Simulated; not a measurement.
## Geometry relaxation, with input and output: GaSbP2 (part 1 of 3)

System: GaSbP2 (4 atoms in the cell).
Method: DFT PBEsol, scalar-relativistic, plane waves, PAW, no spin polarisation.

The structure was made by swapping elements on the sites of another compound; it need not be a known phase. It belongs to a series of runs on one base structure; here: In -> Sb on all its sites, cell and atoms relaxed. Figures and captions count atoms from 1; the log counts them from 0 in places.

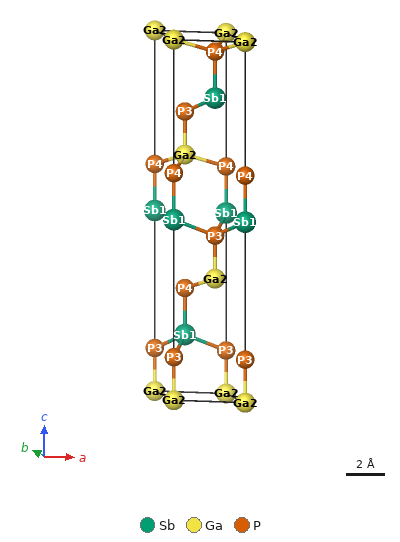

Figure 1. The structure as given in the input (ball-and-stick view of the cell 3 times as large as that of the calculation, set on its symmetry axes, seen slightly off an axis; atoms are numbered from 1 in the order of the input). Near neighbours in the crystal (not all of them lie inside the picture): Sb has 4 P at 2.48 to 2.53 Å; Ga has 4 P at 2.34 to 2.41 Å; P has 1 Ga at 2.34 Å and 3 Sb at 2.48 Å; P has 3 Ga at 2.41 Å and 1 Sb at 2.53 Å.

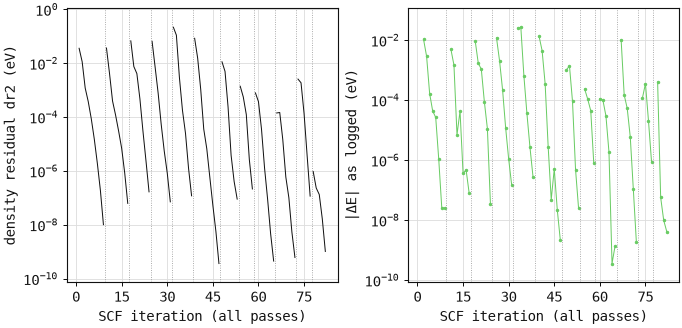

Figure 2. Convergence of the self-consistent field: density residual dr2 and size of the energy change against the SCF iteration. The dotted lines part the SCF passes of the relaxation: geometry steps, rejected trials and re-solves on a re-selected basis. The 12 passes take 5 to 9 iterations each, 82 in all.

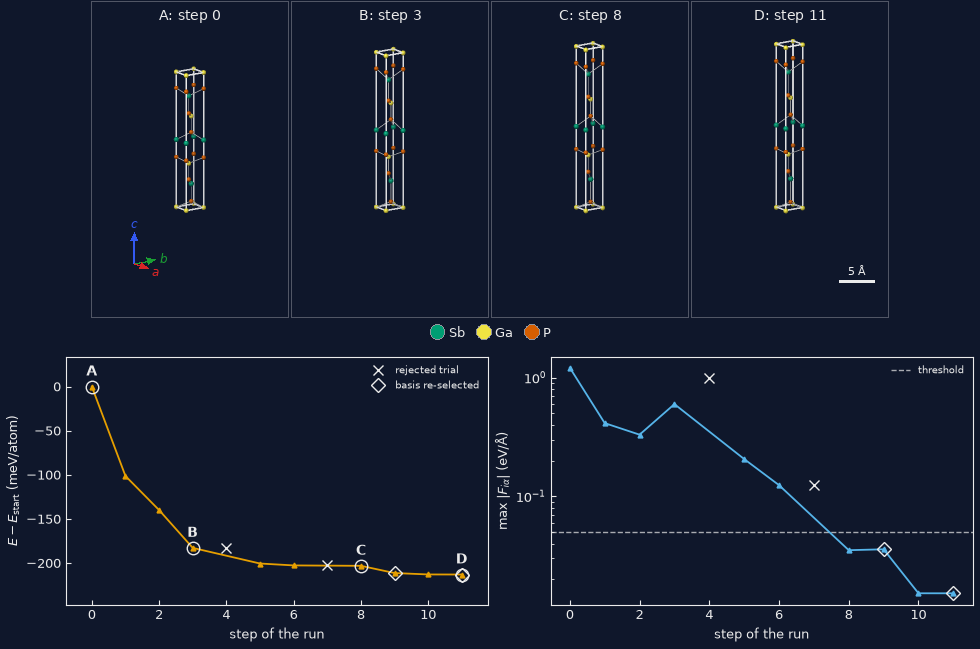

Figure 3. Frames of the relaxation (ball-and-stick view of the cell 3 times as large as that of the calculation, set on its symmetry axes, seen slightly off an axis) above the curves, on which the letters mark them (the first geometry is step 0 here and step 1 in the log).

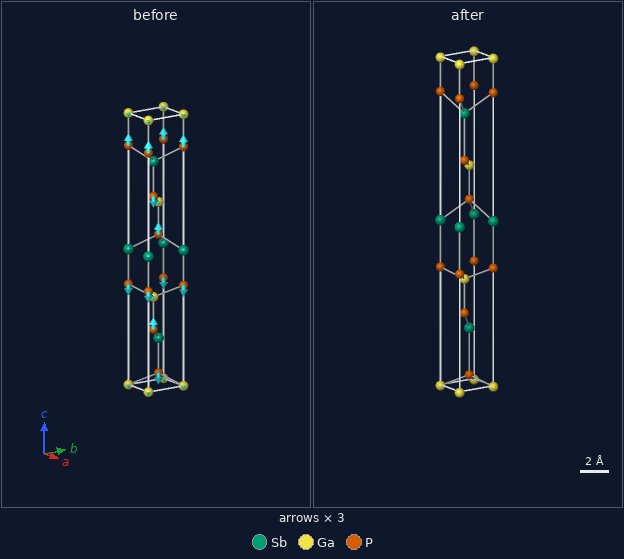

Figure 4. Before (left) and after (right) the relaxation, at one scale (ball-and-stick view of the cell 3 times as large as that of the calculation, set on its symmetry axes, seen slightly off an axis). The teal arrows give the displacements (without the part carried along by the change of the cell), magnified 3 times. P3 moves most relative to the cell: 0.30 Å. By element the largest moves are P 0.30 Å, Ga 0.07 Å, Sb 0.05 Å. The drawn cell changes as follows: a = b 3.982 → 3.821 Å (−4.1 %), c 19.604 → 23.692 Å (+20.9 %); the volume changes by +11.3 %. Among the contacts that change: Sb1–P4 2.532 → 3.386 Å, Ga2–P3 2.339 → 2.460 Å, Sb1–P3 2.484 → 2.604 Å, Ga2–P4 2.410 → 2.305 Å. Bonds break: Sb1–P4 (2.53 → 3.39 Å). Among the angles that change: Sb1–P3–Sb1 106.5° → 94.4°, P3–Sb1–P3 106.5° → 94.4°, Sb1–P3–Ga2 112.3° → 122.1°. The space group stays R3m (No. 160). Over 9 geometry steps the energy falls by 213 meV per atom. The largest force component goes from 1.2 to 0.015 eV/Å. Pressure: 6.93 GPa at the start and 0.08 GPa at the end. The line search rejected the trial steps at points 4, 7 (counted from 0) and went back. The basis was re-selected once at an unchanged geometry, which shifts the energy a little without any move. The energy change given includes the shifts at the re-selections in mid-walk, which come without any move. A last SCF at the same geometry on a re-selected plane-wave basis shifts the energy by −0.1 meV per atom. (Atoms are counted from 1 in the order of the input.)

The input and output of the run follow.

### Input file
```yaml
crystal:
  lattice:
    - [1.9911932037, 1.1496159321, 6.5346079873]
    - [-1.9911932037, 1.1496159321, 6.5346079873]
    - [0.0, -2.2992318643, 6.5346079873]
  atoms:
    - { symbol: Sb, position: [0.5007126257, 0.5007126257, 0.5007126257] }
    - { symbol: Ga, position: [6.39493e-05, 6.39493e-05, 6.39493e-05] }
    - { symbol: P, position: [0.11936314, 0.11936314, 0.11936314] }
    - { symbol: P, position: [0.629859285, 0.629859285, 0.629859285] }
basis:
  ecutwfc: 420
kpoints:
  mp_grid: { grid: [6, 6, 6] }
hamiltonian:
  xc: pbesol
scf:
  occupations: { method: gaussian, width: 0.1 }
output:
  forces: true
  stress: true
  eigenvalues: true
relax:
  adjacent_minimum: "off"
  f_tol: 0.05
  max_steps: 60
  cell: { stress_tol: 0.5 }
```

Run as:
```bash
dft run input.yaml --threads 1 --pin off --max-ram 2560MiB --backend cpu --events-out ev --progress --plain --runs-dir out
```

### The program's output
```
basis.fft_grid_basis auto: the FFT boxes are laid along the combinations [[1, 0, -1], [0, 1, -1], [0, 0, 1]] of the cell's own vectors, 3.982, 3.982 and 6.927 Å long. The dense box has 27×27×48 points. Along the cell's own vectors, as sized, it would have 48×48×48, 3.16 times as many. Of the 6 symmetry operations that the crystal satisfies within crystal.symmetry.tolerance (time reversal apart; of a slab, those that keep its plane) the dense box along the cell's own vectors carries 6, and the one as laid loses 4 of those. basis.fft_grid_basis: typed keeps the cell's own vectors: state it where this run's energies or levels are differenced outside the engine with another run's, or held beside a run that keeps those vectors.
Engine: dft, aarch64-unknown-linux-gnu
Pseudopotentials: kind: paw
Pseudopotential: Sb, paw, valence charge 15, recommended cutoff 420 eV (normal), Sb.paw
Pseudopotential: Ga, paw, valence charge 13, recommended cutoff 420 eV (normal), Ga.paw
Pseudopotential: P, paw, valence charge 5, recommended cutoff 420 eV (normal), P.paw
Functional definition: PBEsol
  exchange = pbesol_x
  correlation = pbesol_c
Crystal: 4 atoms, lattice volume = 89.751 Å³
Basis set: ecut = 420 eV, 1767 PW (Γ), FFT grids on a1−a3, a2−a3, a3, exchange–correlation on 54×54×96 points (8 copies of the dense FFT grid, shifted against one another)
Bands: 23, of which v1, the nominal top of the filled ones, is band 19 counted from 1 (18 counted from 0)
Symmetry: 6 space group operations
Space group: R3m (ITA 160), of the structure as read, at distance tolerance 4.5e-5 Å
k-points: 32 of 216 (time reversal used)
Non-local potential: Sb, projectors of the file, l = 0: 2, l = 1: 2, l = 2: 2, l = 3: 2
Non-local potential: Ga, projectors of the file, l = 0: 2, l = 1: 2, l = 2: 3, l = 3: 1
Non-local potential: P, projectors of the file, l = 0: 2, l = 1: 2, l = 2: 2
PAW form: soft (Blöchl's): semilocal exchange-correlation on the pseudo side does not see the compensation charge
PAW frozen core: Sb, regenerated for the run's functional, and the local potential with it (the file was generated under x = pbe(κ = 0.804, μ = 0.2195149727645171), c = pbe(β = 0.06672455060314922))
PAW frozen core: Ga, regenerated for the run's functional, and the local potential with it (the file was generated under x = pbe(κ = 0.804, μ = 0.2195149727645171), c = pbe(β = 0.06672455060314922))
PAW frozen core: P, regenerated for the run's functional, and the local potential with it (the file was generated under x = pbe(κ = 0.804, μ = 0.2195149727645171), c = pbe(β = 0.06672455060314922))
PAW one-centre angular grid: Sb, 590 points (default); XC on 64 Gauss nodes
PAW one-centre angular grid: Ga, 590 points (default); XC on 64 Gauss nodes
PAW one-centre angular grid: P, 110 points (default); XC on 64 Gauss nodes
Initial density: superposition of atomic densities (neutral atoms: chi_scale 0, normalization atom), corrected by the library's trained network
Initial wavefunctions: pseudopotential atomic-orbital guess
Functional: x = pbesol(κ = 0.804, μ = 0.12345679012345678), c = pbesol(β = 0.046)
SCF iter   1: F=—  HF=-11630.285951 eV  |F-HF|=—  |Δ(HF+E_count)|=         —  Δρ=4.65e-3  dr2=3.59e-2  ethr=1.77e-3  ⟨swp⟩=7.2  Hψ=3768  notcnv=0
preconditioner: auto → Kerker (q_TF=auto, 2.364 Å⁻¹)  [metal: Δε(μ)=0.040 eV  Ē_g=11.461 eV  σ=0.100 eV  W_gap=0.22  n_scr=22 (ndim 8)  ℏωp=20.7 eV  f_vac=0.003  D(μ)=3.35/eV (n_scr^D=28)]
SCF iter   2: F=—  HF=-11630.275328 eV  |F-HF|=—  |Δ(HF+E_count)|=   1.06e-2  Δρ=2.64e-3  dr2=1.14e-2  ethr=9.43e-5  ⟨swp⟩=2.0  Hψ=1161  notcnv=0
SCF iter   3: F=—  HF=-11630.272435 eV  |F-HF|=—  |Δ(HF+E_count)|=   2.89e-3  Δρ=8.37e-4  dr2=1.20e-3  ethr=3.00e-5  ⟨swp⟩=3.0  Hψ=1450  notcnv=0
SCF iter   4: F=—  HF=-11630.272270 eV  |F-HF|=—  |Δ(HF+E_count)|=   1.66e-4  Δρ=3.91e-4  dr2=3.77e-4  ethr=3.16e-6  ⟨swp⟩=2.4  Hψ=1418  notcnv=0
SCF iter   5: F=—  HF=-11630.272226 eV  |F-HF|=—  |Δ(HF+E_count)|=   4.35e-5  Δρ=2.38e-4  dr2=8.70e-5  ethr=9.92e-7  ⟨swp⟩=2.0  Hψ=1191  notcnv=0
SCF iter   6: F=—  HF=-11630.272200 eV  |F-HF|=—  |Δ(HF+E_count)|=   2.64e-5  Δρ=9.90e-5  dr2=1.50e-5  ethr=2.29e-7  ⟨swp⟩=2.0  Hψ=1191  notcnv=0
SCF iter   7: F=—  HF=-11630.272199 eV  |F-HF|=—  |Δ(HF+E_count)|=   1.05e-6  Δρ=2.62e-5  dr2=1.90e-6  ethr=3.95e-8  ⟨swp⟩=2.0  Hψ=1204  notcnv=0
SCF iter   8: F=—  HF=-11630.272199 eV  |F-HF|=—  |Δ(HF+E_count)|=   2.47e-8  Δρ=8.84e-6  dr2=1.89e-7  ethr=5.01e-9  ⟨swp⟩=2.6  Hψ=1135  notcnv=0
SCF iter   9: F=-11630.272199 eV  HF=-11630.272199 eV  |F-HF|=5.11e-10  |Δ(HF+E_count)|=   2.53e-8  Δρ=2.41e-6  dr2=1.01e-8  ethr=2.63e-10  ⟨swp⟩=7.3  Hψ=3449  notcnv=0
SCF 1 converged in 9 iterations: F = -11630.272199 eV  dr2 = 1.01e-8
  greatest PAW one-centre occupation: 0.997 electrons in one spin orbital (limit 2), on the Sb atom at site 0 (counted from 0), in its partial waves of l = 2
relax step   1: F+E_penalty+E_count = -11630.27219872 eV  Δ(F+E_penalty+E_count) = +0.000e0 eV  max|allowed force component| = 1.209e0 eV/Å  Δτ_max = 0.0000 Å  P = +6.932 GPa  Ω = 89.751 Å³  (9 SCF iters, dr2 threshold 1.00e-7 eV, accepted)
Crystal: 4 atoms, lattice volume = 97.823 Å³
Basis set: ecut = 420 eV, 1913 PW (Γ), FFT grids on a1−a3, a2−a3, a3, exchange–correlation on 54×54×96 points (8 copies of the dense FFT grid, shifted against one another)
Initial density: handed on by an earlier stage of this run
Initial wavefunctions: those handed on with the density
iter 1 solved again at ethr=9.35e-5 eV; its pass at ethr=3.10e-3 eV (dr2=3.55e-2 eV) is discarded
SCF iter   1: F=—  HF=-11630.683937 eV  |F-HF|=—  |Δ(HF+E_count)|=         —  Δρ=6.52e-3  dr2=3.67e-2  ethr=9.35e-5  ⟨swp⟩=1.7  Hψ=5089  notcnv=0
preconditioner: auto → LDOS  [metal: Δε(μ)=0.065 eV  Ē_g=11.091 eV  σ=0.100 eV  W_gap=0.35  n_scr=22 (ndim 8)  ℏωp=19.9 eV  f_vac=0.011  D(μ)=1.90/eV (n_scr^D=10)  β→1.0]
SCF iter   2: F=—  HF=-11630.679000 eV  |F-HF|=—  |Δ(HF+E_count)|=   4.94e-3  Δρ=1.98e-3  dr2=4.19e-3  ethr=9.35e-5  ⟨swp⟩=2.0  Hψ=1432  notcnv=0
preconditioner: auto → Kerker (q_TF=auto, 2.330 Å⁻¹)  [metal: Δε(μ)=0.093 eV  Ē_g=11.124 eV  σ=0.100 eV  W_gap=0.49  n_scr=22 (ndim 8)  ℏωp=19.9 eV  f_vac=0.009  D(μ)=1.75/eV (n_scr^D=2)  β→0.5]
SCF iter   3: F=—  HF=-11630.677528 eV  |F-HF|=—  |Δ(HF+E_count)|=   1.47e-3  Δρ=5.71e-4  dr2=3.94e-4  ethr=1.10e-5  ⟨swp⟩=2.0  Hψ=1339  notcnv=0
SCF iter   4: F=—  HF=-11630.677521 eV  |F-HF|=—  |Δ(HF+E_count)|=   6.99e-6  Δρ=2.91e-4  dr2=1.18e-4  ethr=1.04e-6  ⟨swp⟩=2.0  Hψ=1190  notcnv=0
SCF iter   5: F=—  HF=-11630.677478 eV  |F-HF|=—  |Δ(HF+E_count)|=   4.29e-5  Δρ=1.01e-4  dr2=3.01e-5  ethr=3.11e-7  ⟨swp⟩=2.1  Hψ=1185  notcnv=0
SCF iter   6: F=—  HF=-11630.677477 eV  |F-HF|=—  |Δ(HF+E_count)|=   3.61e-7  Δρ=4.30e-5  dr2=6.88e-6  ethr=7.92e-8  ⟨swp⟩=2.0  Hψ=1167  notcnv=0
SCF iter   7: F=—  HF=-11630.677478 eV  |F-HF|=—  |Δ(HF+E_count)|=   4.70e-7  Δρ=1.68e-5  dr2=8.37e-7  ethr=1.81e-8  ⟨swp⟩=2.1  Hψ=957  notcnv=0
SCF iter   8: F=-11630.677478 eV  HF=-11630.677478 eV  |F-HF|=1.94e-8  |Δ(HF+E_count)|=   7.91e-8  Δρ=4.74e-6  dr2=6.23e-8  ethr=1.05e-9  ⟨swp⟩=7.0  Hψ=3512  notcnv=0
SCF 2 converged in 8 iterations: F = -11630.677478 eV  dr2 = 6.23e-8
relax step   2: F+E_penalty+E_count = -11630.67747803 eV  Δ(F+E_penalty+E_count) = -4.053e-1 eV  max|allowed force component| = 4.136e-1 eV/Å  Δτ_max = 0.1231 Å  P = +0.529 GPa  Ω = 97.823 Å³  energy of the carried Pulay correction = -1.997e-3 eV  (8 SCF iters, dr2 threshold 4.00e-7 eV, accepted)
Crystal: 4 atoms, lattice volume = 100.029 Å³
Basis set: ecut = 420 eV, 1991 PW (Γ), FFT grids on a1−a3, a2−a3, a3, exchange–correlation on 54×54×96 points (8 copies of the dense FFT grid, shifted against one another)
iter 1 solved again at ethr=1.79e-4 eV; its pass at ethr=3.10e-3 eV (dr2=6.81e-2 eV) is discarded
SCF iter   1: F=—  HF=-11630.844044 eV  |F-HF|=—  |Δ(HF+E_count)|=         —  Δρ=5.55e-3  dr2=6.77e-2  ethr=1.79e-4  ⟨swp⟩=1.6  Hψ=4911  notcnv=0
preconditioner: auto → LDOS  [metal: Δε(μ)=0.045 eV  Ē_g=10.996 eV  σ=0.100 eV  W_gap=0.24  n_scr=22 (ndim 8)  ℏωp=19.6 eV  f_vac=0.011  D(μ)=2.03/eV (n_scr^D=16)  β→1.0]
SCF iter   2: F=—  HF=-11630.834772 eV  |F-HF|=—  |Δ(HF+E_count)|=   9.27e-3  Δρ=2.46e-3  dr2=7.54e-3  ethr=1.78e-4  ⟨swp⟩=2.0  Hψ=1407  notcnv=0
SCF iter   3: F=—  HF=-11630.833085 eV  |F-HF|=—  |Δ(HF+E_count)|=   1.69e-3  Δρ=1.48e-3  dr2=4.12e-3  ethr=1.98e-5  ⟨swp⟩=2.0  Hψ=1369  notcnv=0
SCF iter   4: F=—  HF=-11630.832000 eV  |F-HF|=—  |Δ(HF+E_count)|=   1.08e-3  Δρ=4.29e-4  dr2=4.74e-4  ethr=1.08e-5  ⟨swp⟩=2.2  Hψ=1337  notcnv=0
SCF iter   5: F=—  HF=-11630.831911 eV  |F-HF|=—  |Δ(HF+E_count)|=   8.89e-5  Δρ=1.55e-4  dr2=3.01e-5  ethr=1.25e-6  ⟨swp⟩=2.2  Hψ=1356  notcnv=0
SCF iter   6: F=—  HF=-11630.831900 eV  |F-HF|=—  |Δ(HF+E_count)|=   1.12e-5  Δρ=3.44e-5  dr2=2.35e-6  ethr=7.93e-8  ⟨swp⟩=2.0  Hψ=1187  notcnv=0
SCF iter   7: F=-11630.831900 eV  HF=-11630.831900 eV  |F-HF|=2.46e-8  |Δ(HF+E_count)|=   3.50e-8  Δρ=1.18e-5  dr2=1.67e-7  ethr=1.05e-9  ⟨swp⟩=8.8  Hψ=3913  notcnv=0
SCF 3 converged in 7 iterations: F = -11630.831900 eV  dr2 = 1.67e-7
```

The PBEsol cell relaxation behind this (4 atoms in its input) needed 1.9 min on one thread of Arm Neoverse V1, with a peak memory of 0.38 GiB. The host was shared, and the program was a development build.
